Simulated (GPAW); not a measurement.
# A GW chain in GPAW: HgS (P3_221), part 2 of 2

How does a plane-wave GW calculation on HgS (P3_221) run from the first input to the gap?

GPAW 26.7.0; PBE and many-body steps on it, plane waves. Known limits of the many-body steps: not at the basis limit; no spin-orbit coupling; coarse k mesh.

So far. Step 3 (Bands along the symmetry lines): The gap is 1.696 eV, −0.001 eV from the run before at this level. Step 4 (Empty states on the mesh, 3×3×2 mesh, 386 bands): On this mesh the gap is 1.712 eV.

## (5) Screening and self-energy, 3×3×2 mesh, 174 bands, screening to 60 eV

G0W0 replaces the xc potential by the self-energy, built once from these orbitals. Only a window of levels is corrected, while the sums run over the empty bands that the input names.

This step: G0W0 on PBE, plane waves, PAW.

Contents of run.py:

```python
import json
import numpy as np
from gpaw.mpi import world
from gpaw.response.g0w0 import G0W0

gw = G0W0('full.gpw',
    filename='gw',
    kpts=[0, 1],
    bands=(34, 38),
    ecut=60,
    nbands=174,
    integrate_gamma='WS',
    ppa=True)
gw.calculate()
res = {mode: {k: v for k, v in r.items() if k != 'sigma_eskwn'}
       for mode, r in gw.all_results.items()}

if world.rank == 0:
    with open('result.json', 'w') as f:
        json.dump(res, f, default=lambda x: x.tolist())
```

Launch:

```bash
$ mpirun -n 4 gpaw python run.py
```

Numbers of over 12 decimals in the logs are rounded to 6 here.

The program printed:

```text
Using integrator: PointIntegrator
FrequencyGridDescriptor(from 0.000+0.000j to 0.000+27.211j eV, 2 points)
Nonperiodic BCs:  [False False False]
Using integrator: PointIntegrator
FrequencyGridDescriptor(from 0.000+0.000j to 0.000+27.211j eV, 2 points)
Nonperiodic BCs:  [False False False]
  ___  _ _ _
 |   || | | |
 | | || | | |
 |__ ||_____|
 |___|

BZ k-points: Symmetries present (total): 2

  [... matrices ...]
18 k-points: 3 x 3 x 2 Monkhorst-Pack grid + [0.000000,0.000000,1/4]
8 k-points in the irreducible part of the Brillouin zone
       k-points in crystal coordinates                weights
   0:     0.00000000    0.00000000    0.00000000          1/18
   1:     0.00000000    0.00000000    0.50000000          1/18
   2:     0.33333333   -0.33333333    0.00000000          2/18
   3:     0.33333333   -0.33333333    0.50000000          2/18
   4:     0.33333333    0.00000000    0.00000000          4/18
   5:     0.33333333    0.00000000    0.50000000          4/18
   6:     0.33333333    0.33333333    0.00000000          2/18
   7:     0.33333333    0.33333333    0.50000000          2/18

Distributing spins, k-points and bands (1 x 2 x 4) over 4 processes
Number of blocks: 1

Quasi particle states:
k-points (IBZ indices): [0, 1]
Band range: (34, 38)
  [... matrices ...]
Computational parameters:
Plane wave cut-off: 60 eV
Number of bands: 174
Coulomb cutoff: None
Broadening: 0.1 eV

fxc modes: GW
Kernel: RPA
Using Godby-Needs plasmon-pole approximation:
  Fitting energy: i*E0, E0 = 1.000 Hartree
Summing all q:

Calculating screened Coulomb potential
No Coulomb truncation
FrequencyGridDescriptor(from 0.000+0.000j to 0.000+27.211j eV, 2 points)
Removing empty qpoint cache files...

Calculating chi0 body with:
    Ground state adapter containing:
    Number of spins: 1
    Number of kpoints: 18
    Number of irreducible kpoints: 8
    Number of completely occupied states: 36
    Number of partially occupied states: 36
    Occupied states memory: 15.1875 M / cpu

    Linear response parametrization:
    q_c: [0.0, 0.0, 0.0]
    Number of frequency points: 2
    Planewave cutoff: 60.0
    Number of bands: 174
    Number of planewaves: 175
    Broadening (eta): 1e-06
    comm.size: 4
    kncomm.size: 4
    blockcomm.size: 1

    Memory estimate of potentially large arrays:
        chi0_wGG: 0.934601 M / cpu
Integrating chi0 body.

Symmetries of q_c:
    Direct symmetries (Uq -> q): 2
    Indirect symmetries (TUq -> q): 2
In total 4 allowed symmetries.

  [... matrices ...]
8 groups of equivalent kpoints. 55.555556% reduction.

Integral kind: response function
Integrating chi0 head and wings.

Symmetries of q_c:
    Direct symmetries (Uq -> q): 2
    Indirect symmetries (TUq -> q): 2
In total 4 allowed symmetries.

  [... matrices ...]
8 groups of equivalent kpoints. 55.555556% reduction.

Integral kind: response function wings

Calculating chi0 body with:
    Ground state adapter containing:
    Number of spins: 1
    Number of kpoints: 18
    Number of irreducible kpoints: 8
    Number of completely occupied states: 36
    Number of partially occupied states: 36
    Occupied states memory: 15.1875 M / cpu

[... the further q-points ...]

Results:
f:      Occupation numbers
eps:     KS-eigenvalues [eV]
vxc:     KS vxc [eV]
exx:     Exact exchange [eV]
sigma:   Self-energies [eV]
dsigma:  Self-energy derivatives
Z:       Renormalization factors
qp:      QP-energies [eV]

k-point 0 (0): (0.000, 0.000, 0.000)                GW
band       f     eps     vxc     exx   sigma  dsigma       Z      qp
                                                                   GW
  34   1.000   2.929 -16.765 -19.931   2.764  -0.288   0.777   2.617
  35   1.000   2.929 -16.765 -19.931   2.764  -0.288   0.777   2.617
  36   0.000   4.652 -17.660 -14.468  -2.289  -0.249   0.801   5.374
  37   0.000   6.408 -13.493  -9.459  -3.258  -0.236   0.809   7.036

k-point 1 (1): (0.000, 0.000, 0.500)                GW
band       f     eps     vxc     exx   sigma  dsigma       Z      qp
                                                                   GW
  34   1.000   2.940 -16.909 -20.091   2.772  -0.287   0.777   2.622
  35   1.000   2.940 -16.909 -20.091   2.772  -0.287   0.777   2.622
  36   0.000   5.447 -16.869 -13.052  -2.782  -0.251   0.800   6.275
  37   0.000   5.447 -16.869 -13.052  -2.782  -0.251   0.800   6.275
```

Run time: 75 s. Hardware: 4 MPI ranks of Arm Neoverse V1, shared host; peak memory 1.8 GiB; 5 min of CPU time.

Numbers from this step:

```
G0W0 gap on the points computed              : 2.753 eV
least direct G0W0 gap on the computed points : 2.757 eV
Z at the valence top                         : 0.7772
Z at the conduction bottom                   : 0.8006
starting gap on the mesh                     : 1.712 eV
k of the valence top                         : 0, 0, 0.5
k of the conduction bottom                   : 0, 0, 0
```

The gap on the mesh goes from 1.71 eV to 2.75 eV, a correction of +1.04 eV.

Limits: finite bands, cutoff and mesh; no spin-orbit coupling; coarse k mesh. v1 is the top filled band, c1 the lowest empty one. The levels before and after the correction (eV, zero at the valence-band top of each column):

```csv
,conduction bottom,valence top
Kohn-Sham,1.71,0.00
G0W0,2.75,0.00
```

```csv
,level,energy (eV)
Kohn-Sham,Γ v2-v1,-0.011
Kohn-Sham,Γ c1,1.712
Kohn-Sham,Γ c2,3.468
Kohn-Sham,(0 0 0.5) v2-v1,0.000
Kohn-Sham,(0 0 0.5) c1-c2,2.507
G0W0,Γ v2-v1,-0.005
G0W0,Γ c1,2.753
G0W0,Γ c2,4.415
G0W0,(0 0 0.5) v2-v1,0.000
G0W0,(0 0 0.5) c1-c2,3.654
```

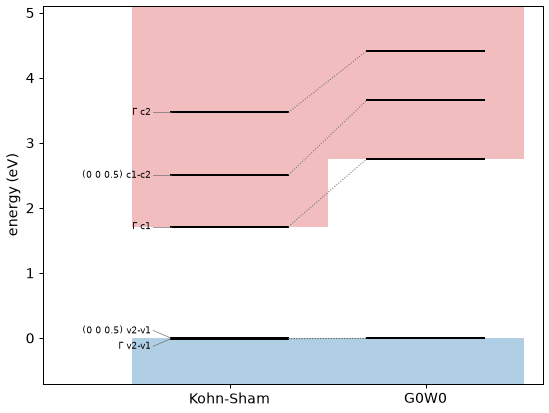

Levels before and after the correction. Shaded: valence and conduction bands.

## (6) Where the time went

Times are wall times on 4 MPI ranks of Arm Neoverse V1, shared host, good to a factor of about two.

```csv
step,time,share,memory (GiB)
ground state,57 s,19 %,0.94
bands along the symmetry lines,70 s,23 %,1.1
empty states on the mesh,98 s,33 %,4.9
screening and self-energy,75 s,25 %,1.8
```

## (7) Outcome

```
PBE gap              : 1.70 eV, indirect (only 27 meV under the direct gap)
G0W0 gap on the mesh : 2.75 eV
GW settings          : 3×3×2 mesh, 174 bands, screening to 60 eV, Godby-Needs plasmon pole
known limits         : not at the basis limit; no spin-orbit coupling; coarse k mesh
```

What this shows: G0W0 moves the gap on the mesh from 1.71 eV to 2.75 eV (+1.04 eV), with Z of 0.78 and 0.80 at the edges. Only 2 of the mesh's irreducible points were corrected, so a valley elsewhere could overtake. Bands and cutoff are finite, so the gap is not at the basis limit. The miss can reach some tenths of an eV and take either sign; the mesh is an error of its own. These stock PAW sets were not made for GW. In the G0W0 run levels were corrected at 2 k points alone, so a gap called «on the mesh» is the least over those, and an edge elsewhere would be missed. The 3×3×2 mesh is coarse for this cell, which bears on the long-range parts of exchange and screening. The many-body steps are scalar-relativistic: spin-orbit coupling is not in them.

[Paths, hosts, dates, memory and timing lines, banners, echoed tables and standing remarks are left out of the program output.]

[Logs are printed without paths, hosts, clocks, repeated set-up lines and the standing remarks that a program may print on its own settings, such as how far it seeks lower states.]

[Runs of the session that timed out or met a known fault of the program may be left out.]

[Hosts, paths, dates, database ids (printed as entryN), source tags and the programs' standing remarks are cut or masked in the printed files.]
